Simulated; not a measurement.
**RbIO3: densities and their changes**

Space group R3m; not relaxed (largest force 0.9 eV/Å); the calculation finds a residual pressure of about 4 GPa at this fixed cell. The cell comes from a database of computed structures, not from a measurement.

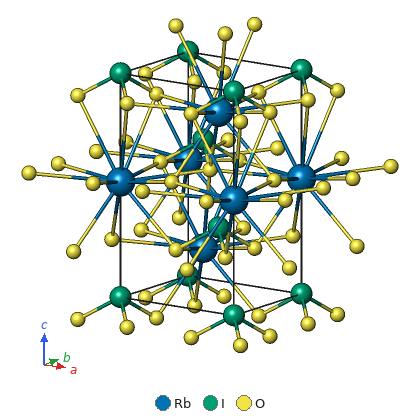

The conventional cell.

Input file:

```
crystal:
  lattice:
    - [3.1877289266, 1.8404361539, 2.6221107206]
    - [-3.1877289266, 1.8404361539, 2.6221107206]
    - [0.0, -3.6808723078, 2.6221107206]
  atoms:
    - { symbol: Rb, position: [0.51564295, 0.51564295, 0.51564295] }
    - { symbol: I, position: [0.0010502, 0.0010502, 0.0010502] }
    - { symbol: O, position: [0.03653259, 0.60194167, 0.03653259] }
    - { symbol: O, position: [0.03653259, 0.03653259, 0.60194167] }
    - { symbol: O, position: [0.60194167, 0.03653259, 0.03653259] }
basis:
  ecutwfc: 420
  fft_grid_basis: typed
kpoints:
  mp_grid: { grid: [6, 6, 6] }
hamiltonian:
  xc: pbe
  pseudopotentials: { kind: paw }
scf:
  occupations: { method: gaussian, width: 0.05 }
output:
  forces: true
  stress: true
  eigenvalues: true
  bader: true
  write_density: true
  volumetric_format: npy
  elf: true
```

Launched as:

```sh
dft run input.yaml --threads 2 --pin off --max-ram 4096MiB --backend cpu --events-out ev --progress --plain --runs-dir out
```

The picture shows the conventional cell (a = 6.38 Å, b = 6.38 Å, c = 7.87 Å, α = 90.00°, β = 90.00°, γ = 120.00°).

These are results of DFT PBE, scalar-relativistic, plane waves, PAW, not measurements.

Core electrons are frozen (PAW), so the maps are meaningful between the atoms, not at the nuclei.

### 1. Bonding charge

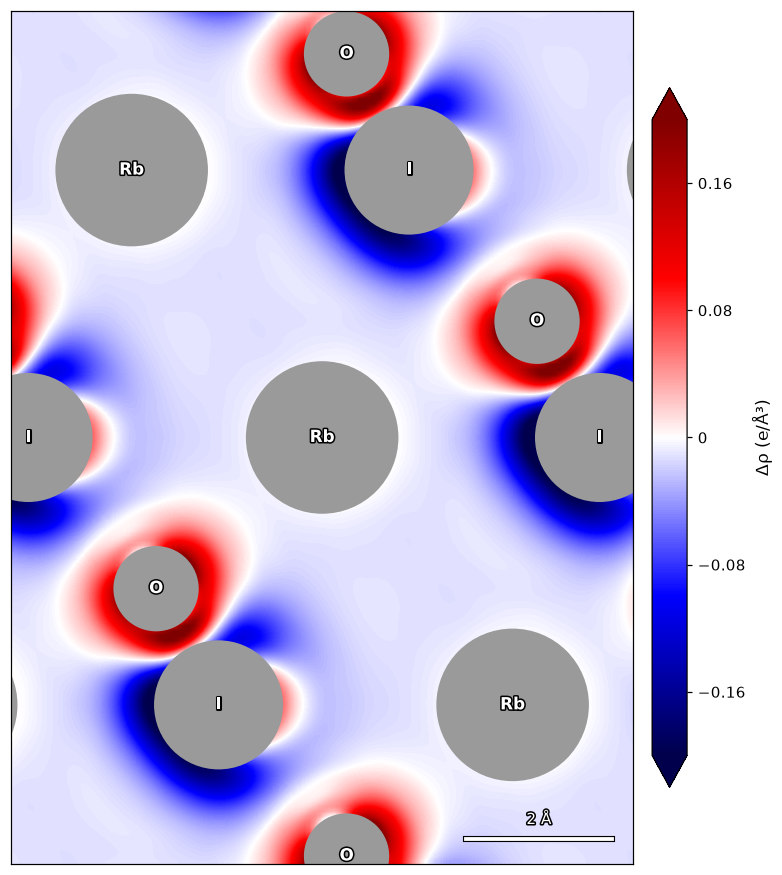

*Bonding charge density, ρ(crystal) − Σ ρ(neutral atoms): a map on the (110) plane of the conventional cell, with grey discs over the atomic cores. Cores are masked to 1.0 Å (Rb), 0.9 Å (I) and 0.6 Å (O).*

Question: Read the map: where is density gained and where lost?

Answer: I–O (1.82 Å): Δρ is +0.06 e/Å³ at the midpoint (inside or at the edge of a masked core, so read it with care). O–Rb (3.09 Å): Δρ is about zero at the midpoint, so little or no bond charge builds up halfway. Over the whole cell, outside the masked cores, the largest gain, 0.23 e/Å³, lies 0.7 Å from an oxygen nucleus and 1.1 Å from an iodine one, and the largest loss lies at the edge of the masked core of I. In all about 0.29 e an atom is rearranged against the free atoms. Bader charges: Rb +0.87, I +2.58 and O −1.15 e.

### 2. States by energy

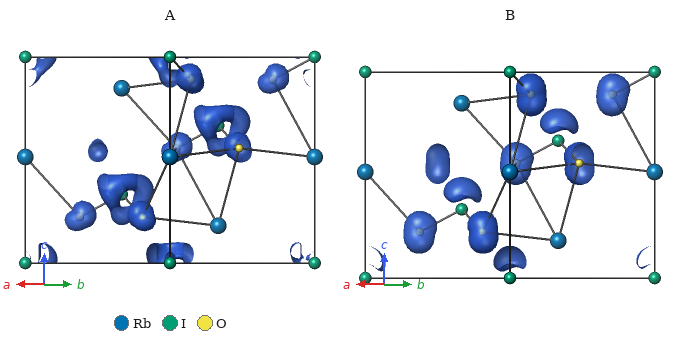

RbIO3: densities of the states in two energy windows, as isosurfaces (each at a level of its own) in the conventional cell.

Question: The windows, about the valence-band maximum, are −0.6 to 0.0 eV and +2.8 to +7.0 eV. Which panel shows which?

Answer: Panel A: +2.8 to +7.0 eV, a separate group of bands, mainly I 5p (50 %) and O 2p (35 %).
Panel B: −0.6 to 0.0 eV, the top of the valence band, mainly O 2p (85 %).
The characters are Löwdin shares on a minimal set of atomic orbitals.

### 3. Change of volume

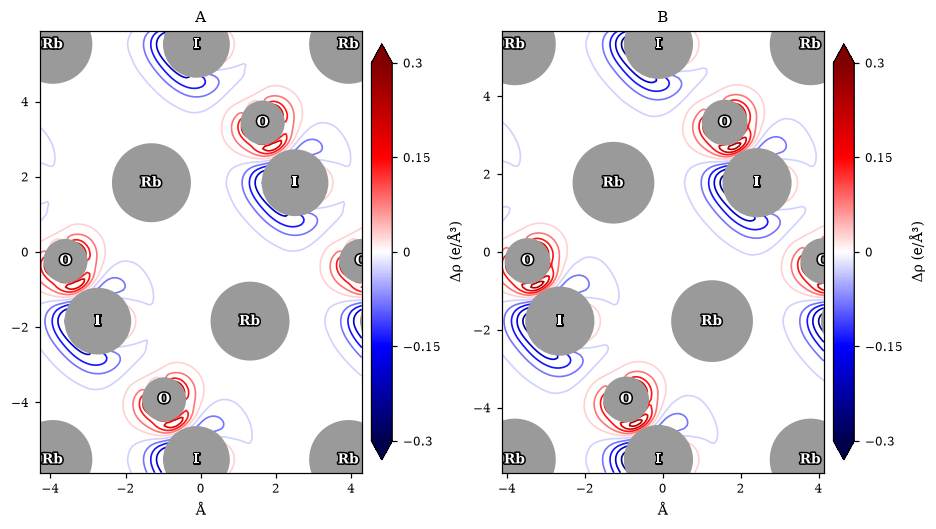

RbIO3: deformation density on the (110) plane of the conventional cell at two volumes, with the same fractional coordinates and one colour scale. Grey discs cover the cores. Panel B has 90 % of the volume of panel A.

Question: What changes between the database cell and the scaled one?

Answer: From A to B, O–Rb goes from 3.09 to 2.98 Å, and Δρ at its midpoint stays at about zero. The pressure is 4 GPa in A and 17 GPa in B. Bader charges in A: Rb +0.87, I +2.58 and O −1.15 e; in B: Rb +0.86, I +2.75 and O −1.20 e. The rearranged charge is 0.29 e an atom in A and 0.29 e in B. The scaled cell isn't relaxed: forces reach 4.6 eV/Å.

### 4. Doping

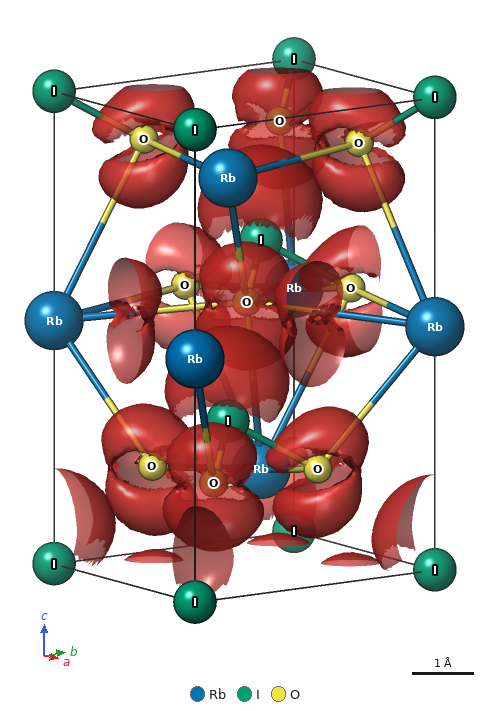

Where the hole sits when 0.5 electron is taken from the 5-atom cell of the calculation (uniform compensating background, atoms fixed); the change of density for each carrier, counted positive where the carrier is: red surfaces at +0.02, none at −0.02 1/Å³, in the conventional cell seen slightly off an axis (the regions close to the nuclei are left out). Cores are masked to 1.0 Å (Rb), 0.9 Å (I) and 0.6 Å (O).

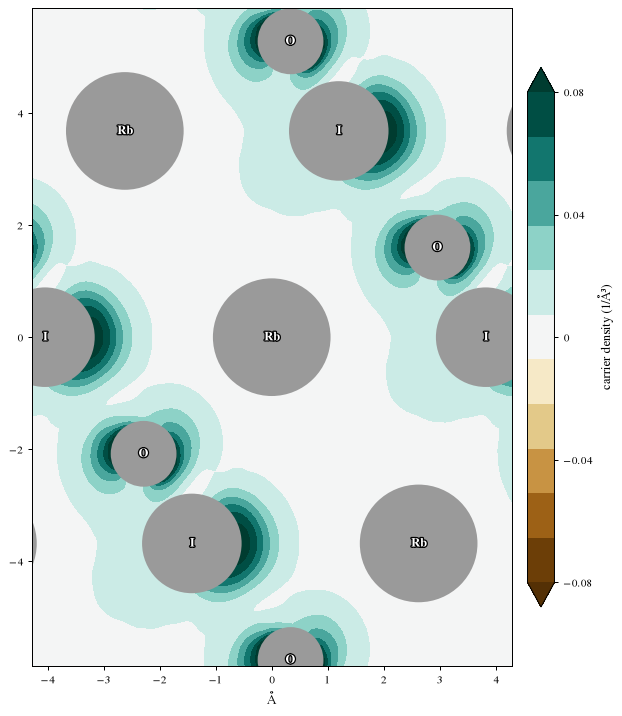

The same field as a map on the (110) plane of the conventional cell, with grey discs over the atomic cores.

Question: Describe the change of density.

Answer: Summed over atomic cells sized by the Bader volumes, the hole divides as O about 70 %, I about 20 % and Rb about 10 %; the most favoured element is O, which fills 55 % of the volume.
Over the whole cell, outside the cores, it is densest at the edge of the masked cores of I and O.
The counter-flow of charge adds up to under 0.1 e for each carrier.
These are shares of the net change, screening included; the states that take the carrier can be more concentrated.
This is very heavy doping, far beyond the dilute limit.

### 5. Another level of theory

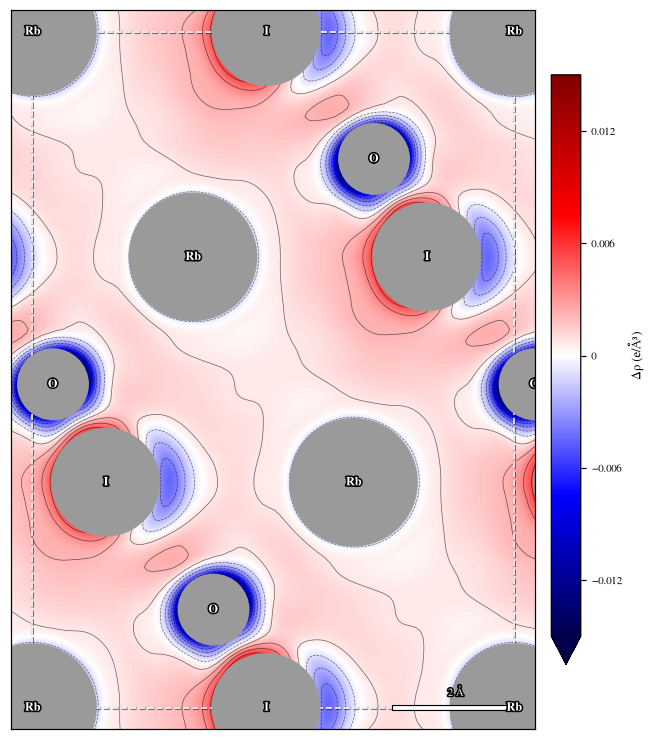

RbIO3: difference of two self-consistent densities at the same geometry, ρ(PBEsol) − ρ(PBE), on the (110) plane of the conventional cell. Grey discs cover the cores, where the PAW densities can't be compared. Cores are masked to 1.0 Å (Rb), 0.9 Å (I) and 0.6 Å (O).

Both runs: unnamed code, scalar-relativistic, plane waves and PAW, same cutoff, k-points and PAW files (made with PBE).

Question: How does the change of level move the electrons?

Answer: Against PBE, and outside the masked cores, the largest gain lies in the shortest I–O contact, between the masked cores, and the largest loss lies at the edge of the masked core of O.
Bader charges are Rb +0.87, I +2.58 and O −1.15 e with PBE and Rb +0.87, I +2.54 and O −1.14 e with PBEsol.
At this volume the pressure is 4 GPa with PBE and 1 GPa with PBEsol.
The gap on the mesh is 2.84 eV with PBE and 2.78 eV with PBEsol.

### 6. Taking out a sublattice

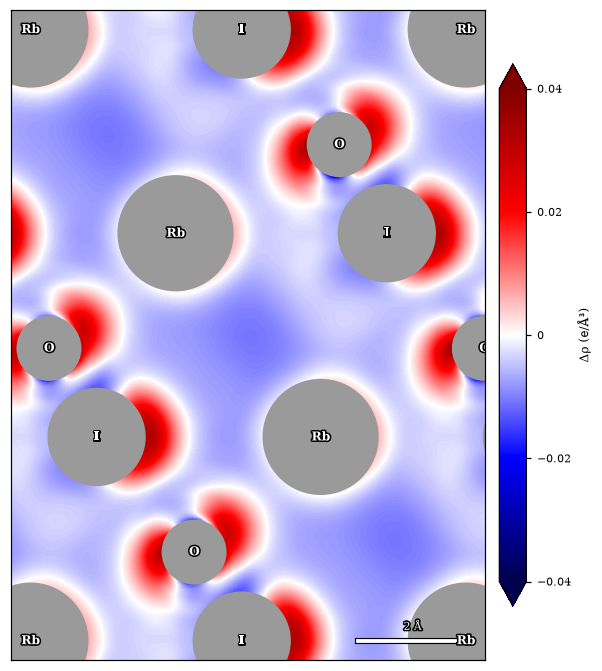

Density of the crystal less the densities of its Rb sublattice and of the rest (I and O), each computed alone with the atoms in place (the rest with spin, the Rb sublattice without): a map on the (110) plane of the conventional cell, with grey discs over the atomic cores. Cores are masked to 1.0 Å (Rb), 0.9 Å (I) and 0.6 Å (O).

Question: How does charge move when the Rb sublattice is put in?

Answer: Over the whole cell, outside the masked cores, the largest gain lies at the edge of the masked core of O, and the largest loss lies at the edge of the masked cores of I and O.
- About 0.3 e is rearranged for each Rb atom.
- By Bader's partition Rb carries +0.87 e, so it gives electrons to the rest.

Question: What is E(crystal) − E(Rb sublattice) − E(rest) for each Rb atom?

Answer: E(crystal) − E(Rb sublattice) − E(rest) is −5.3 eV for each Rb atom (negative: bound). The references are the frozen sublattices, not the elements, so this isn't a formation energy. A moment in a sublattice run without spin would make it less negative.

### 7. Putting it together

The hole favours O (70 % of it on 55 % of the volume), in line with the top of the valence band, which is mainly O 2p. A carrier enters the states at the band edge, and screening then spreads part of it over the cell. The two pressures give a mean stiffness −ΔP/Δln V of about 122 GPa over this range, with the atoms held at their fractional positions.

Timing: 7 timed runs behind this needed 4.2 to 33 s of wall time each (median 27 s), on 2 threads of Intel Xeon at 2.7 GHz. The hosts were shared, and the program was a development build.
